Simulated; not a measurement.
**Run report: Na₄PbSi₂Se₆, single-point calculation**

Na₄PbSi₂Se₆ (13 atoms in the cell), computed with DFT r2SCAN, scalar-relativistic, plane waves, PAW, no spin polarisation.

The structure derives from a Materials Project entry. Figures and captions count atoms from 1; the log counts them from 0 in places.

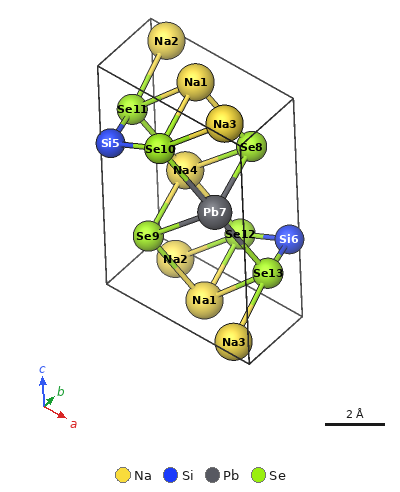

The structure as given in the input (ball-and-stick view of the cell of the calculation, seen slightly off an axis; atoms are numbered from 1 in the order of the input). Near neighbours in the crystal (not all of them lie inside the picture): Na has 6 Se at 3.00 to 3.23 Å; Si has 3 Se at 2.30 to 2.31 Å and 1 Si at 2.35 Å; Pb has 6 Se at 3.10 to 3.13 Å; Se has 4 Na at 3.00 to 3.23 Å, 1 Pb at 3.10 to 3.13 Å and 1 Si at 2.30 to 2.31 Å.

## The input
```yaml
crystal:
  lattice:
    - [3.572358, -6.173452, 0.0]
    - [3.572358, 6.173452, 0.0]
    - [-2.39304, 0.0, 7.669977]
  atoms:
    - { symbol: Na, position: [0.500147, 0.499853, 0.0] }
    - { symbol: Na, position: [0.174948, 0.825052, 0.0] }
    - { symbol: Na, position: [0.824881, 0.175119, 0.0] }
    - { symbol: Na, position: [0.33512, 0.66488, 0.5] }
    - { symbol: Si, position: [0.049884, 0.04989, 0.653427] }
    - { symbol: Si, position: [0.95011, 0.950116, 0.346573] }
    - { symbol: Pb, position: [0.664711, 0.335289, 0.5] }
    - { symbol: Se, position: [0.775005, 0.775317, 0.746288] }
    - { symbol: Se, position: [0.224683, 0.224995, 0.253712] }
    - { symbol: Se, position: [0.388787, 0.081128, 0.746295] }
    - { symbol: Se, position: [0.081967, 0.389115, 0.746632] }
    - { symbol: Se, position: [0.610885, 0.918033, 0.253368] }
    - { symbol: Se, position: [0.918872, 0.611213, 0.253705] }
basis:
  ecutwfc: 500
kpoints:
  mp_grid: { grid: [4, 4, 4] }
hamiltonian:
  xc: r2scan
scf:
  occupations: { method: gaussian, width: 0.1 }
output:
  forces: true
  stress: true
  eigenvalues: true
```

Launched with:
```bash
dft run input.yaml --threads 2 --pin off --max-ram 5120MiB --backend cpu --events-out ev --progress --plain --runs-dir out
```

## What the program printed
```
Engine: dft, aarch64-unknown-linux-gnu
Pseudopotentials: kind: paw
Pseudopotential: Na, paw, valence charge 9, recommended cutoff 500 eV (meta_gga), Na.paw
Pseudopotential: Si, paw, valence charge 4, recommended cutoff 500 eV (meta_gga), Si.paw
Pseudopotential: Pb, paw, valence charge 14, recommended cutoff 500 eV (meta_gga), Pb.paw
Pseudopotential: Se, paw, valence charge 16, recommended cutoff 500 eV (meta_gga), Se.paw
Functional definition: r2SCAN
  parameter k0 = 0.174
  parameter k1 = 0.065
  parameter a1 = 4.9479
  exchange = r2scan_x(k0 = k0, k1 = k1, a1 = a1)
  correlation = r2scan_c
Crystal: 13 atoms, lattice volume = 338.304 Å³
Basis set: ecut = 500 eV, 8537 PW (Γ), exchange–correlation on 216×216×240 points (64 copies of the dense FFT grid, shifted against one another)
Bands: 93, of which v1, the nominal top of the filled ones, is band 77 counted from 1 (76 counted from 0)
Symmetry: 2 space group operations
Space group: C2 (ITA 5), of the structure as read, at distance tolerance 7.0e-5 Å
k-points: 24 of 64 (time reversal used)
Non-local potential: Na, projectors of the file, l = 0: 3, l = 1: 2, l = 2: 1
Non-local potential: Si, projectors of the file, l = 0: 2, l = 1: 2, l = 2: 2
Non-local potential: Pb, projectors of the file, l = 0: 2, l = 1: 2, l = 2: 2, l = 3: 2
Non-local potential: Se, projectors of the file, l = 0: 2, l = 1: 2, l = 2: 3, l = 3: 1
PAW form: soft (Blöchl's): semilocal exchange-correlation on the pseudo side does not see the compensation charge
PAW frozen core: Na, regenerated for the run's functional (the file was generated under x = pbe(κ = 0.804, μ = 0.2195149727645171), c = pbe(β = 0.06672455060314922))
PAW frozen core: Si, regenerated for the run's functional (the file was generated under x = pbe(κ = 0.804, μ = 0.2195149727645171), c = pbe(β = 0.06672455060314922))
PAW frozen core: Pb, regenerated for the run's functional (the file was generated under x = pbe(κ = 0.804, μ = 0.2195149727645171), c = pbe(β = 0.06672455060314922))
PAW frozen core: Se, regenerated for the run's functional (the file was generated under x = pbe(κ = 0.804, μ = 0.2195149727645171), c = pbe(β = 0.06672455060314922))
PAW one-centre angular grid: Na, 302 points (default); XC on 339 of its mesh's 2595 points in the sphere
PAW one-centre angular grid: Si, 302 points (default); XC on 160 Gauss nodes
PAW one-centre angular grid: Pb, 590 points (default); XC on 160 Gauss nodes
PAW one-centre angular grid: Se, 590 points (default); XC on 160 Gauss nodes
Initial density: superposition of atomic densities (neutral atoms: chi_scale 0, normalization atom), corrected by the library's trained network
Initial wavefunctions: pseudopotential atomic-orbital guess
Functional: x = r2scan, c = r2scan; τ floored in thin density (d = 2e-4 eV/Å³)
SCF iter   1: F=—  HF=-52035.352803 eV  |F-HF|=—  |Δ(HF+E_count)|=         —  Δρ=5.88e-3  dr2=1.50e-1  dr2_τ=3.89e-2  ethr=1.77e-3  ⟨swp⟩=6.7  Hψ=8509  notcnv=0  defer=13
preconditioner: auto → Resta (q_TF=auto, 2.393 Å⁻¹)  ε∞=3.1  [insulator: Δε(μ)=2.407 eV  Ē_g=10.143 eV  σ=0.100 eV  W_gap=1.00  n_scr=76 (ndim 8)  ℏωp=14.6 eV  f_vac=0.064  D(μ)=0.00/eV (n_scr^D=0)  ε∞_Penn≈3.1]
SCF iter   2: F=—  HF=-52035.386222 eV  |F-HF|=—  |Δ(HF+E_count)|=   3.34e-2  Δρ=2.21e-3  dr2=1.43e-2  dr2_τ=1.43e-3  ethr=9.77e-5  ⟨swp⟩=2.0  Hψ=3772  notcnv=0  defer=212
SCF iter   3: F=—  HF=-52035.385808 eV  |F-HF|=—  |Δ(HF+E_count)|=   4.15e-4  Δρ=8.46e-4  dr2=2.20e-3  dr2_τ=1.06e-4  ethr=9.28e-6  ⟨swp⟩=2.0  Hψ=3700  notcnv=0  defer=116
automatic band count: iteration 3 solves 89 bands in place of 93: the levels show a gap, and the empty bands left out lie too high to hold charge; the band table lists the bands solved (type scf.n_extra_bands for more)
SCF iter   4: F=—  HF=-52035.386176 eV  |F-HF|=—  |Δ(HF+E_count)|=   3.68e-4  Δρ=2.23e-4  dr2=1.31e-4  dr2_τ=8.73e-6  ethr=1.43e-6  ⟨swp⟩=2.0  Hψ=2644  notcnv=0  defer=116
SCF iter   5: F=—  HF=-52035.386206 eV  |F-HF|=—  |Δ(HF+E_count)|=   2.99e-5  Δρ=5.92e-5  dr2=1.14e-5  dr2_τ=3.91e-7  ethr=8.47e-8  ⟨swp⟩=2.0  Hψ=3772  notcnv=0  defer=116
SCF iter   6: F=—  HF=-52035.386221 eV  |F-HF|=—  |Δ(HF+E_count)|=   1.50e-5  Δρ=1.33e-5  dr2=6.57e-7  dr2_τ=1.98e-8  ethr=7.43e-9  ⟨swp⟩=2.0  Hψ=2644  notcnv=0  defer=116
SCF iter   7: F=-52035.386221 eV  HF=-52035.386221 eV  |F-HF|=6.44e-9  |Δ(HF+E_count)|=   2.63e-7  Δρ=4.04e-6  dr2=4.02e-8  dr2_τ=1.38e-9  ethr=6.49e-11  ⟨swp⟩=10.7  Hψ=9542  notcnv=0
SCF 1 converged in 7 iterations: F = -52035.386221 eV  dr2 = 4.02e-8
  greatest PAW one-centre occupation: 1.000 electrons in one spin orbital (limit 2), on the Na atom at site 0 (counted from 0), in its partial waves of l = 0
```

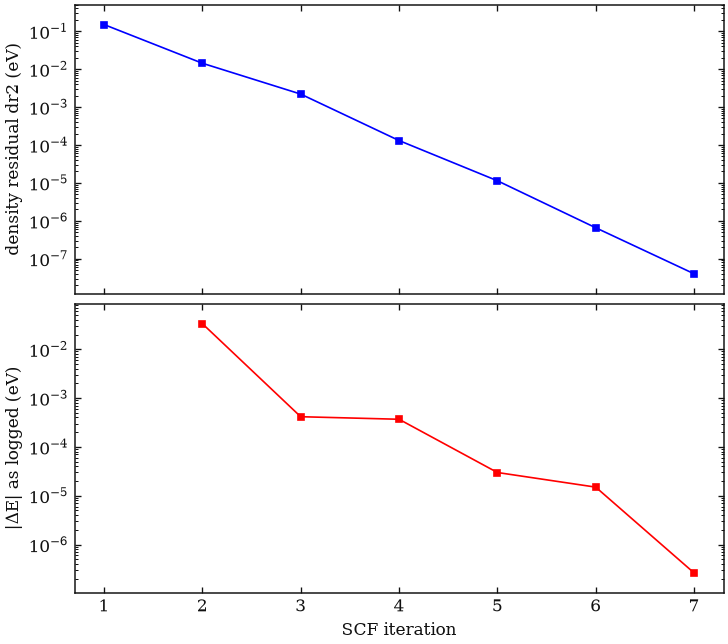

Convergence of the self-consistent field: density residual dr2 and size of the energy change against the SCF iteration. The residual falls at every step.

```
SCF converged after 7 iterations
Free energy (F): -52035.386221 eV
Harris-Foulkes:  -52035.386221 eV  (|F-HF|=6.44e-9)
Internal energy: -52035.386221 eV  (E = F + TS)
E sigma→0 (E₀):  -52035.386221 eV
Fermi energy:    6.167717 eV
--- Per-component energies (eV) ---
  E_band       = -3515.997425
  E_kinetic    = 1566.951485
  E_local      = -22331.106010  (includes V_loc(G=0)·N_el)
  E_nonlocal   = -2712.681422
  E_hartree    = 10155.642581
  E_xc         = -1051.969301
  E_vxc        = -1106.038384  (∫ρ·V_xc dr)
  E_paw        = -24089.034337  (= ΣΔE_a)
  E_vpaw       = 689.119261  (= ΣTr[D̂ρ^β])
  E_aug_tail   = -0.001204  (compensation charges beyond the density's cutoff)
  E_vtau       = 66.480761  (kinetic-family band-sum trace: ∫τ·v_τ [+ j·A + Jᵃ·Aᵃ] dr)
  E_ewald      = -13563.306958
  E_core_change = -9.881054  (= ΣΔE_core)
  E_smearing   = -0.000000  (= −TS)
  E_closure    = -0.000000  (closes the sum)
  Σ components = -52035.386221   (vs F -52035.386221, Δ=0.00e0)
--- Forces (eV/Å), atoms counted from 1 ---
  atom   1  Na    -0.00000000    -0.01705543     0.00000000
  atom   2  Na     0.00000000     0.06048665    -0.00000000
  atom   3  Na    -0.00000000    -0.04076438     0.00000000
  atom   4  Na    -0.00000000     0.02105784     0.00000000
  atom   5  Si     0.00308708     0.00325548     0.04920747
  atom   6  Si    -0.00308708     0.00325548    -0.04920747
  atom   7  Pb    -0.00000000    -0.00305809     0.00000000
  atom   8  Se     0.19039849     0.00291124    -0.05931666
  atom   9  Se    -0.19039849     0.00291124     0.05931666
  atom  10  Se    -0.10215002     0.15543165    -0.06588907
  atom  11  Se    -0.09564981    -0.17192434    -0.04290481
  atom  12  Se     0.09564981    -0.17192434     0.04290481
  atom  13  Se     0.10215002     0.15543165     0.06588907
  max |Σ_I F_I| component: 1.47e-5 eV/Å
--- Stress (GPa, compression-positive) ---
       -1.237894      -0.000000      -0.014494
       -0.000000      -1.248423      -0.000000
       -0.014494      -0.000000      -1.126441
  P = ⅓ Tr σ = -1.2043 GPa (-12.043 kbar)
--- Band table (eV; the first three rows and the last of 24) ---
  k-point 0: bands = ["-48.7981", "-48.7904", "-48.7486", "-48.5019", "-42.4359", "-42.4359", "-42.4272", "-42.4272", "-42.4046", "-42.4046", "-42.3985", "-42.3985", "-42.3952", "-42.3952", "-42.3761", "-42.3760", "-42.3677", "-42.3677", "-42.3670", "-42.3670", "-42.3371", "-42.3371", "-42.2895", "-42.2895", "-42.2879", "-42.2879", "-42.2799", "-42.2799", "-42.2783", "-42.2783", "-42.2494", "-42.2494", "-42.2482", "-42.2482", "-19.2160", "-19.2156", "-19.2112", "-19.2107", "-19.2001", "-19.1865", "-19.1843", "-19.1534", "-19.1467", "-18.9156", "-18.9150", "-18.9062", "-11.9893", "-11.9866", "-11.9682", "-11.9647", "-11.9577", "-8.6963", "-8.1589", "-7.3558", "-7.3421", "-7.2795", "-7.2715", "-3.3747", "-2.3269", "-1.2537", "1.0143", "1.1121", "1.3187", "1.4573", "1.4954", "2.7462", "2.9923", "3.0928", "3.2230", "3.3799", "3.4695", "3.7330", "3.9817", "4.0232", "4.1627", "4.1885", "4.2509", "7.6837", "8.3205", "8.5579", "8.5858", "8.7883", "8.8531", "9.5343", "9.9511", "10.1540", "10.8021", "10.8433", "11.0654"]
  k-point 1: bands = ["-48.7981", "-48.7904", "-48.7486", "-48.5019", "-42.4359", "-42.4359", "-42.4272", "-42.4272", "-42.4046", "-42.4046", "-42.3985", "-42.3985", "-42.3952", "-42.3952", "-42.3761", "-42.3760", "-42.3677", "-42.3677", "-42.3670", "-42.3670", "-42.3371", "-42.3371", "-42.2895", "-42.2895", "-42.2879", "-42.2879", "-42.2799", "-42.2799", "-42.2783", "-42.2783", "-42.2494", "-42.2494", "-42.2482", "-42.2482", "-19.2160", "-19.2156", "-19.2112", "-19.2107", "-19.2001", "-19.1865", "-19.1843", "-19.1534", "-19.1467", "-18.9156", "-18.9150", "-18.9063", "-11.9893", "-11.9866", "-11.9682", "-11.9647", "-11.9576", "-8.6598", "-8.2071", "-7.3553", "-7.3438", "-7.2805", "-7.2695", "-3.3680", "-2.2599", "-1.2729", "1.0459", "1.0533", "1.3945", "1.4025", "1.5431", "2.5857", "2.9197", "2.9556", "3.1357", "3.4162", "3.4519", "3.7439", "3.9553", "3.9999", "4.1760", "4.2307", "4.6603", "7.5262", "8.3898", "8.4020", "8.7409", "8.8598", "8.9190", "9.2398", "10.2928", "10.4188", "10.4500", "10.8454", "11.0587"]
  k-point 2: bands = ["-48.7981", "-48.7904", "-48.7486", "-48.5019", "-42.4359", "-42.4359", "-42.4272", "-42.4272", "-42.4046", "-42.4046", "-42.3985", "-42.3985", "-42.3952", "-42.3952", "-42.3761", "-42.3760", "-42.3677", "-42.3677", "-42.3670", "-42.3670", "-42.3371", "-42.3371", "-42.2895", "-42.2895", "-42.2879", "-42.2879", "-42.2799", "-42.2799", "-42.2783", "-42.2783", "-42.2494", "-42.2494", "-42.2482", "-42.2482", "-19.2160", "-19.2156", "-19.2112", "-19.2107", "-19.2001", "-19.1865", "-19.1843", "-19.1534", "-19.1467", "-18.9156", "-18.9150", "-18.9063", "-11.9892", "-11.9866", "-11.9682", "-11.9647", "-11.9576", "-8.6138", "-8.2646", "-7.3548", "-7.3455", "-7.2812", "-7.2679", "-3.3618", "-2.1869", "-1.2971", "1.0345", "1.0916", "1.3211", "1.4636", "1.5853", "2.2911", "2.8600", "3.0263", "3.1896", "3.3506", "3.3508", "3.8096", "3.9290", "3.9763", "4.2344", "4.2348", "4.9680", "7.3674", "8.3148", "8.5412", "8.5744", "8.8024", "9.0180", "9.3612", "10.1171", "10.7704", "10.7735", "10.9006", "11.1973"]
  k-point 23: bands = ["-48.7981", "-48.7904", "-48.7486", "-48.5019", "-42.4359", "-42.4359", "-42.4272", "-42.4272", "-42.4046", "-42.4046", "-42.3985", "-42.3985", "-42.3952", "-42.3952", "-42.3761", "-42.3760", "-42.3677", "-42.3677", "-42.3670", "-42.3670", "-42.3371", "-42.3371", "-42.2895", "-42.2895", "-42.2879", "-42.2879", "-42.2799", "-42.2799", "-42.2783", "-42.2783", "-42.2494", "-42.2494", "-42.2482", "-42.2482", "-19.2161", "-19.2154", "-19.2116", "-19.2102", "-19.2002", "-19.1864", "-19.1842", "-19.1536", "-19.1467", "-18.9157", "-18.9151", "-18.9063", "-11.9896", "-11.9872", "-11.9684", "-11.9648", "-11.9576", "-8.4515", "-8.1214", "-7.6010", "-7.4297", "-7.4038", "-7.3066", "-2.9322", "-2.4597", "-1.1132", "1.0486", "1.2286", "1.4712", "1.7857", "1.7888", "2.3402", "2.5813", "2.8949", "2.9641", "3.2769", "3.2962", "3.5654", "3.5709", "3.9585", "4.2534", "4.3303", "4.6056", "7.9312", "8.2685", "8.6739", "8.7357", "8.9092", "9.1680", "9.4605", "9.6553", "9.9542", "10.6168", "10.6692", "10.9248"]
```

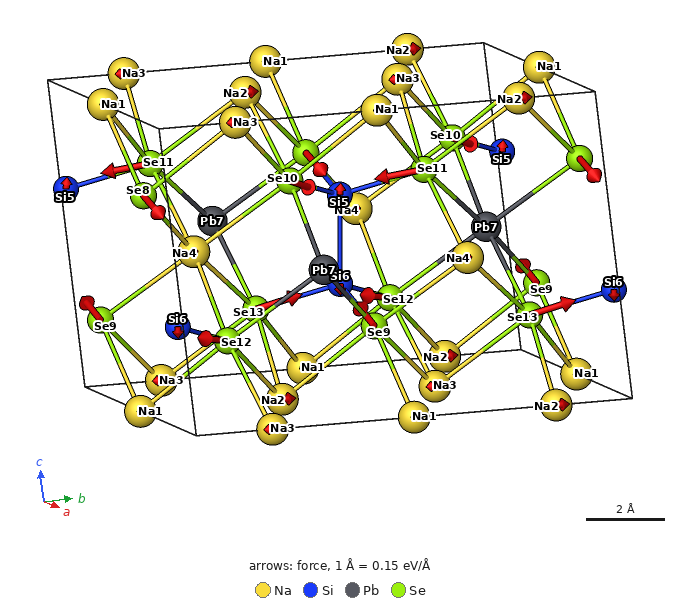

Forces on the atoms as red arrows (ball-and-stick view of the cell 2 times as large as that of the calculation, set on its symmetry axes, seen slightly off an axis; atoms are numbered from 1 in the order of the input); the smallest are left out. The largest act on all 6 Se atoms (0.20 eV/Å); Na2 (0.06 eV/Å). The geometry is not a stationary point of this energy.

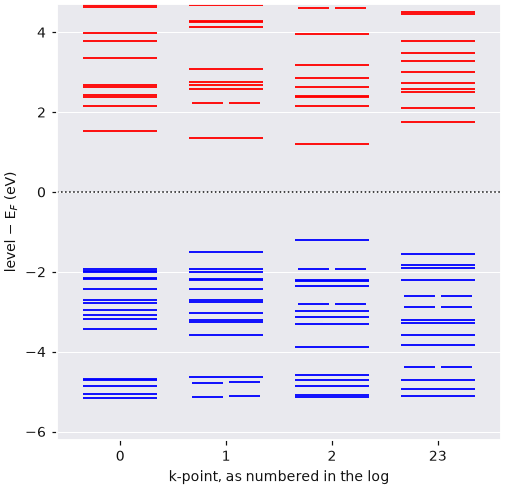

Kohn–Sham levels near the Fermi level (dotted) at the few k-points that the log prints; levels within 0.02 eV of each other stand side by side. Among these points the highest filled and lowest empty levels are 2.40 eV apart, which is the gap on the mesh.

## Results in brief

- outcome: converged
- space group (tolerance 0.01 Å): C2 (5)
- electrons treated: 154
- free energy: −52035.3862 eV
- Fermi energy: 6.168 eV
- gap on the k-point mesh: 2.40 eV
- pressure: −1.20 GPa
- largest force (length of the vector): 0.201 eV/Å
- hardware: 2 threads of Arm Neoverse V2, 24 GiB of memory available, shared host
- wall time: 57 s (CPU time 1.9 min)
- peak memory: 1.6 GiB

Spin–orbit coupling is left out, which matters for Pb.
